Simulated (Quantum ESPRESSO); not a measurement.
# Band structure of MgTe

MgTe (space group P6₃/mmc, No. 194); a = 4.119 Å and c = 6.861 Å. The plot shows bands computed with PBEsol in Quantum ESPRESSO (a plane-wave cutoff of 612 eV and 6 × 6 × 4 k-points). Dots are the computed points. Zero is the top of the valence band.

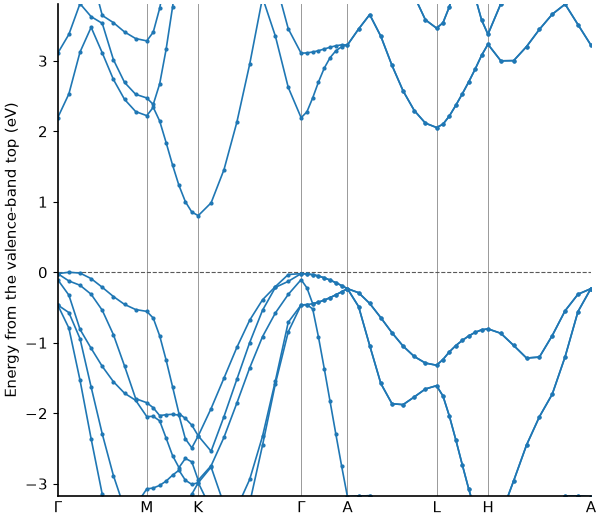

On the lines shown, the highest filled state is between Γ and M (about 13 % of the way from Γ), the lowest empty one at K. That makes an indirect gap of 0.80 eV. Vertical transitions start at 2.21 eV, at Γ. The run leaves out spin–orbit coupling, which for Te splits and shifts bands noticeably. MgTe normally takes another structure (P6₃mc).

Wall times in the study that this comes from, which may hold more runs than are used here (Quantum ESPRESSO's pw.x, PBEsol, MgTe, 4 atoms, cutoff 45 Ry), all on 8 MPI ranks of Arm Neoverse V1, shared host:

| run | k-mesh | wall time |
| --- | --- | --- |
| SCF | 6×6×4 | 7 s |
| bands at fixed density | – | 13 s |

Each time is that of one step. Some steps read the files of earlier runs, which need not all be listed here.

[This study's Quantum ESPRESSO runs used version 7.5.]
